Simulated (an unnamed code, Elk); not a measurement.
**BiS (model structure): what the settings do to the optical spectrum**

Aim: to see which settings the spectrum of BiS (model structure) depends on. The structure is a model built here, which may or may not match a known phase. The cell is first relaxed with the unnamed code.

Main program and level: Elk 11.2.3 (patched build); DFT, LDA, all-electron APW+lo, Dirac cores, scalar-relativistic bands, independent-particle optical response without local fields.

## Step 1: The structure

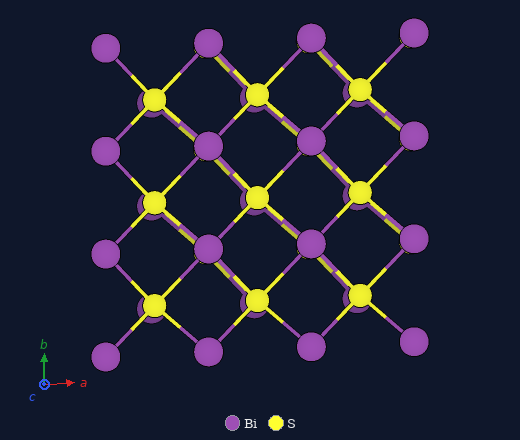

Start, viewed from above; bismuth purple, sulfur yellow. 3×3×1 cells are drawn. Some periodic images of atoms are drawn too.

The cell holds 4 atoms: 2 Bi and 2 S. Cell: a = 4.041 Å, b = 4.041 Å, c = 30.243 Å, α = 90.0°, β = 90.0°, γ = 87.2°. All Se replaced by S in a single layer of BiSe. Vacuum lies along c. The height across the vacuum is the one that the program set for its solve, not the one typed.

## Step 2: Relaxation

The structure was built or cut out here, so it is relaxed before any spectrum is computed.

This step: DFT, LDA, plane-wave PAW, default files, scalar-relativistic, relaxation (unnamed code).

Contents of input.yaml:

```yaml
crystal:
  lattice:
    - [4.0410130486, 1.0e-10, 0.0]
    - [0.20037739, 4.0360420414, 0.0]
    - [0.0, 0.0, 19.3923721]
  atoms:
    - { symbol: Bi, position: [0.0, 0.0, 0.58306069] }
    - { symbol: Bi, position: [0.44455791, 0.44455791, 0.41693931] }
    - { symbol: S, position: [0.96915538, 0.96915538, 0.44557899] }
    - { symbol: S, position: [0.47540253, 0.47540253, 0.55442101] }
  periodic: [true, true, false]
kpoints:
  mp_grid: { grid: [6, 6, 1] }
scf:
  occupations: { method: fermi_dirac, width: 0.05 }
hamiltonian:
  xc: lda
output:
  forces: true
  stress: true
  write_density: true
  write_potential: true
  elf: true
  volumetric_format: npy
relax:
  f_tol: 0.02
  max_steps: 50
  cell: {}
```

Command:

```bash
$ dft run input.yaml --threads 2 --pin off --max-ram 5120MiB --backend cpu --events-out ev --progress --plain --runs-dir out
```

Numbers of over 12 decimals in the logs are rounded to 6 here.

Output:

```text
[...]
cell:  # Å, volume = 465.0024 Å³
    - [3.920391, -0.081219, 0]
    - [0.113277, 3.919596, 0]
    - [0, 0, 30.242975]
  atoms:
    - { symbol: Bi, position: [-0.017799, -0.017799, 0.375641] }
    - { symbol: Bi, position: [0.462357, 0.462357, 0.265579] }
    - { symbol: S, position: [0.985332, 0.985332, 0.280823] }
    - { symbol: S, position: [0.459226, 0.459226, 0.360396] }
[key lines of the parts left out:]
SCF converged after 6 iterations
Free energy (F): -25910.836615 eV
Fermi energy:    -4.263748 eV
P = ½ c Tr σ = -0.0035 N/m
```

Elapsed: 75 s, on 2 threads of Intel Xeon Platinum 8259CL at 2.50GHz (Skylake/Cascade Lake), shared host; peak memory 0.7 GiB.

With the open boundary the program solves in a cell lengthened to 30.2 Å along the normal; volumes below are of that cell.

The steps of the relaxation:

```
step  energy less that of the first step (eV)  largest force component (eV/Å)  volume (Å³)
   1                                   0.0000                          0.5371       493.25
   2                                  -0.0950                          0.4651       482.62
   3                                  -0.1760                          0.0603       477.71
   4                                  -0.1941                          0.0777       465.43
   5                                  -0.1982                          0.0271       464.50
   6                                  -0.1986                          0.0076       464.90
   7                                  -0.1985                          0.0148       465.20
   8                                  -0.1990                          0.0046       465.00
  9*                                  -0.1981                          0.0047       465.00
```

Relaxation steps marked * repeat the geometry before them on a plane-wave basis chosen anew for their cell, so energy and pressure can jump there. Relaxation step 7 was tried and not accepted.

The run keeps the 4 symmetry operations that it works with, so distortions that break them were not tested.

| cell as run | before | after | change |
| --- | --- | --- | --- |
| a (Å) | 4.041 | 3.921 | -3.0 % |
| b (Å) | 4.041 | 3.921 | -3.0 % |
| γ (°) | 87.16 | 89.53 | +2.7 % |

The atoms that moved most (Å, along periodic axes as changes of fractional coordinates times the final cell, across vacuum about the mean position):

```csv
atom,dx,dy,dz,length
S3,0.065,0.062,-0.148,0.173
S4,-0.065,-0.062,0.148,0.173
Bi2,0.072,0.068,-0.054,0.113
Bi1,-0.072,-0.068,0.054,0.113
```

The relaxation ends with a largest force component of 0.0047 eV/Å.

## Step 3: Ground state

First the ground state: is it a metal or has it a gap?

This step: DFT, LDA, all-electron APW+lo, Dirac cores, scalar-relativistic bands, ground state (Elk 11.2.3 (patched build)).

The cell differs from the one that the last finished run ended in (c 30.243 → 19.392 Å).

Contents of elk.in:

```
tasks
  0
  120

xctype
  3

nempty
  14

lorbcnd
  .true.

rgkmax
  7.0

swidth
  0.0018375

maxscl
  100

epsengy
  1e-05

sppath
  './'

avec
  7.408465817144 -0.153482385723 0.000000000000
  0.214062085945 7.406962942386 0.000000000000
  0.000000000000 0.000000000000 36.646272175834

atoms
  2
  'Bi.in'
  2
  0.982200516400 0.982200516400 0.585822452700   0.000 0.000 0.000
  0.462357393600 0.462357393600 0.414177547300   0.000 0.000 0.000
  'S.in'
  2
  0.985331517700 0.985331517700 0.437951315000   0.000 0.000 0.000
  0.459226392300 0.459226392300 0.562048685000   0.000 0.000 0.000

ngridk
  8 8 1

vkloff
  0.5000 0.5000 0.0000
```

Command:

```bash
$ OMP_NUM_THREADS=2 elk
```

Output:

```text
┌─────────────────────────┐
│ Elk code version 11.2.3 │
└─────────────────────────┘

All units are atomic (Hartree, Bohr, etc.)

┌─────────────────────────────────────────────────┐
│ Ground-state run starting from atomic densities │
└─────────────────────────────────────────────────┘

Lattice vectors :
   7.408465817     -0.1534823857       0.000000000
  0.2140620859       7.406962942       0.000000000
   0.000000000       0.000000000       36.64627218

Reciprocal lattice vectors :
  0.8476013512     -0.2449577711E-01   0.000000000
[...]
muffin-tins (core leakage)
  species : 1 (Bi)
[...]
species : 2 (S)
   atom 1                    :    14.45031284     (  0.6312600952E-04)
   atom 2                    :    14.45031284     (  0.6312600952E-04)
 total in muffin-tins        :    191.1679156
 total calculated charge     :    197.9981881
 total charge                :    198.0000000
 error                       :   0.1811880969E-02

┌──────────────────────────────┐
│ Self-consistent loop stopped │
└──────────────────────────────┘

Warning : core states of species 1 leak from the muffin-tin :   0.6726815230E-03

Wrote STATE.OUT
[key lines of the parts left out:]
total energy                :     -43936.098159443
```

Read-outs, printed or worked out from the files:

- total energy: -43936 Ha
- Fermi energy: -0.5461 eV
- DOS at the Fermi level: 1.866 states/eV/cell

There are states at the Fermi level within the smearing, so the occupations stay smeared and the carriers get a Drude term.

## Step 4: Independent particles

The spectrum is a sum over vertical transitions between filled and empty bands at the fixed density, so many empty bands are needed.

This step: DFT, LDA, all-electron APW+lo, Dirac cores, scalar-relativistic bands, independent-particle optical response without local fields (Elk 11.2.3 (patched build)).

Edit elk.in of step 3 so:

```diff
@@ -1,4 +1,10 @@
 tasks
-  0
-  120
+  121
+
+optcomp
+  1 1
+  3 3
+
+intraband
+  .true.
 
@@ -17,9 +23,7 @@
 swidth
-  0.0018375
+  0.0110248
 
-maxscl
-  100
-
-epsengy
-  1e-05
+wplot
+  400 100 0
+  0.0 0.73499
```

Command:

```bash
$ OMP_NUM_THREADS=2 elk
```

Output:

```text
┌─────────────────────────────────┐
│ Elk code version 11.2.3 started │
└─────────────────────────────────┘

┌────────────────────┐
│ Current task : 121 │
└────────────────────┘

Info(findsymcrys): atomic basis shift (lattice) :
  0.2777210450      0.2777210450      0.5000000000
See GEOMETRY.OUT for new atomic positions

Info(dielectric):
 dielectric tensor written to EPSILON_ij.OUT
 optical conductivity written to SIGMA_ij.OUT
 plasma frequency written to PLASMA_ij.OUT
 for components
  i = 1, j = 1
  i = 3, j = 3

┌──────────────────┐
│ Elk code stopped │
└──────────────────┘
```

The absorbance of the free sheet, E ∥ x has structure finer than the step of the table below, so its rows give means over 1 eV, whole bins alone (the curve runs from 0.300 to 18.3 eV). Peaks (eV: height): 3.3: 14.5, 6.0: 9.40, 8.6: 8.70.

Sum at mesh points, not converged in k. The absorbance of the free sheet, E ∥ x by photon energy; means over each step:

```
photon energy (eV)  absorbance of the free sheet, E ∥ x (%)
                 1                                     10.7
                 2                                     10.1
                 3                                     13.6
                 4                                     12.4
                 5                                     7.67
                 6                                     8.96
                 7                                     7.72
                 8                                     7.35
                 9                                     7.65
                10                                     6.03
                11                                     4.82
                12                                     4.70
                13                                     4.15
                14                                     3.49
                15                                     2.51
                16                                     2.26
                17                                     1.92
```

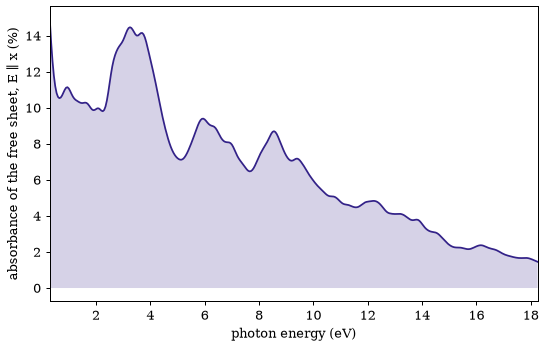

Absorbance of the free sheet, E ∥ x against photon energy.

## Step 5: RPA with local fields

The induced potential is part of this response.

This step: DFT, LDA, all-electron APW+lo, Dirac cores, scalar-relativistic bands, RPA, optical limit (Elk 11.2.3 (patched build)).

Edit elk.in of step 4 so:

```diff
@@ -1,3 +1,9 @@
 tasks
-  121
+  320
+
+fxctype
+  1
+
+gmaxrf
+  1.5
```

Command:

```bash
$ OMP_NUM_THREADS=2 elk
```

Output:

```text

```

The run was cut off at its time limit.

## Step 6: Ground state for the next step

The next step needs wave functions with its own mesh, basis or number of states, so the ground state is restarted with them.

This step: DFT, LDA, all-electron APW+lo, Dirac cores, scalar-relativistic bands, ground state (Elk 11.2.3 (patched build)).

Edit elk.in of step 5 so:

```diff
@@ -1,16 +1,4 @@
 tasks
-  320
-
-fxctype
   1
-
-gmaxrf
-  1.5
-
-optcomp
-  1 1
-  3 3
-
-intraband
-  .true.
+  120
 
@@ -20,3 +8,3 @@
 nempty
-  14
+  24
 
@@ -29,7 +17,9 @@
 swidth
-  0.0110248
+  0.0018375
 
-wplot
-  400 100 0
-  0.0 0.73499
+maxscl
+  100
+
+epsengy
+  1e-05
```

Command:

```bash
$ OMP_NUM_THREADS=2 elk
```

Output:

```text
ion                 :     -19.966977499063
 electron entropic           :    -0.54630115055661E-03
 total energy                :     -43936.098158681

Density of states at Fermi energy :    50.77142867
 (states/Hartree/unit cell)

Estimated indirect band gap :   0.5352864484E-02
 from k-point 6 to k-point 16
Estimated direct band gap   :   0.2126869481E-01
 at k-point 4

Charges :
 core                        :    156.0000000
 valence                     :    42.00000000
 interstitial                :    6.832084320
[...]
muffin-tins (core leakage)
  species : 1 (Bi)
[...]
species : 2 (S)
   atom 1                    :    14.45031285     (  0.6312600451E-04)
   atom 2                    :    14.45031285     (  0.6312600451E-04)
 total in muffin-tins        :    191.1679157
 total calculated charge     :    197.9981881
 total charge                :    198.0000000
 error                       :   0.1811880981E-02

┌──────────────────────────────┐
│ Self-consistent loop stopped │
└──────────────────────────────┘

Warning : core states of species 1 leak from the muffin-tin :   0.6726815297E-03

Wrote STATE.OUT
```

## Step 7: More empty states

Transitions reach only as high as the empty bands summed, and the bands left out also lower the static response.

This step: DFT, LDA, all-electron APW+lo, Dirac cores, scalar-relativistic bands, independent-particle optical response without local fields (Elk 11.2.3 (patched build)).

Edit elk.in of step 6 so:

```diff
@@ -1,4 +1,10 @@
 tasks
-  1
-  120
+  121
+
+optcomp
+  1 1
+  3 3
+
+intraband
+  .true.
 
@@ -17,9 +23,7 @@
 swidth
-  0.0018375
+  0.0110248
 
-maxscl
-  100
-
-epsengy
-  1e-05
+wplot
+  400 100 0
+  0.0 1.46997
```

Command:

```bash
$ OMP_NUM_THREADS=2 elk
```

Output:

```text
┌─────────────────────────────────┐
│ Elk code version 11.2.3 started │
└─────────────────────────────────┘

┌────────────────────┐
│ Current task : 121 │
└────────────────────┘

Info(findsymcrys): atomic basis shift (lattice) :
  0.2777210450      0.2777210450      0.5000000000
See GEOMETRY.OUT for new atomic positions

Info(dielectric):
 dielectric tensor written to EPSILON_ij.OUT
 optical conductivity written to SIGMA_ij.OUT
 plasma frequency written to PLASMA_ij.OUT
 for components
  i = 1, j = 1
  i = 3, j = 3

┌──────────────────┐
│ Elk code stopped │
└──────────────────┘
```

The runs together. The absorbance of the free sheet by photon energy; read off at these points:

```
photon energy (eV)  base run (%)  more empty states (%)
               1.0          11.1                   11.1
               2.0          9.93                   9.93
               3.0          13.8                   13.8
               3.3          14.4                   14.4
               4.0          12.7                   12.7
               5.0          7.20                   7.20
               6.0          9.35                   9.35
               7.0          7.96                   7.96
               8.0          7.30                   7.30
               8.6          8.66                   8.66
               9.0          7.34                   7.34
              10.0          5.96                   5.96
              11.0          4.78                   4.78
              12.0          4.79                   4.80
              13.0          4.11                   4.11
              14.0          3.55                   3.55
              15.0          2.40                   2.40
              16.0          2.31                   2.32
              17.0          1.88                   1.89
              18.0          1.61                   1.63
```

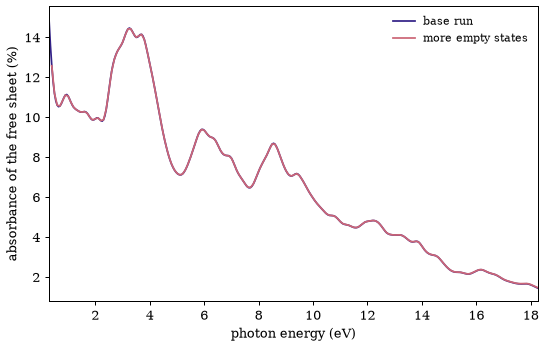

Absorbance of the free sheet, plotted against photon energy.

## Step 8: Summary of results

**Reading.** The carriers' damping of 0.3 eV is typed, not computed; it shapes the response at the lowest energies. Spin-orbit coupling is left out although heavy atoms are present. The curves end at 18 eV, about where the summed bands run out. In the base run the cell is 19.4 Å high, and the in-plane polarisability is (ε − 1) times that height over 4π; a run in another cell uses its own height. In the base run the sum runs over mesh points 0.20 Å⁻¹ apart with no interpolation, so peaks are partly noise of the mesh, and the Drude plasma energy, a sum over the Fermi surface, isn't converged. Besides steps told in other documents, this task had 1 step that ran out of time and 1 run with a known fault of program or setting; those not told in a step above aren't shown.

[Machine, clock and banner lines and Python warnings are left out of the logs.]

[Logs are printed without paths, hosts, clocks, repeated set-up lines and the standing remarks that a program may print on its own settings, such as how far it seeks lower states.]

[Hosts, paths, dates, database ids (printed as entryN), source tags and the programs' standing remarks are cut or masked in the printed files.]
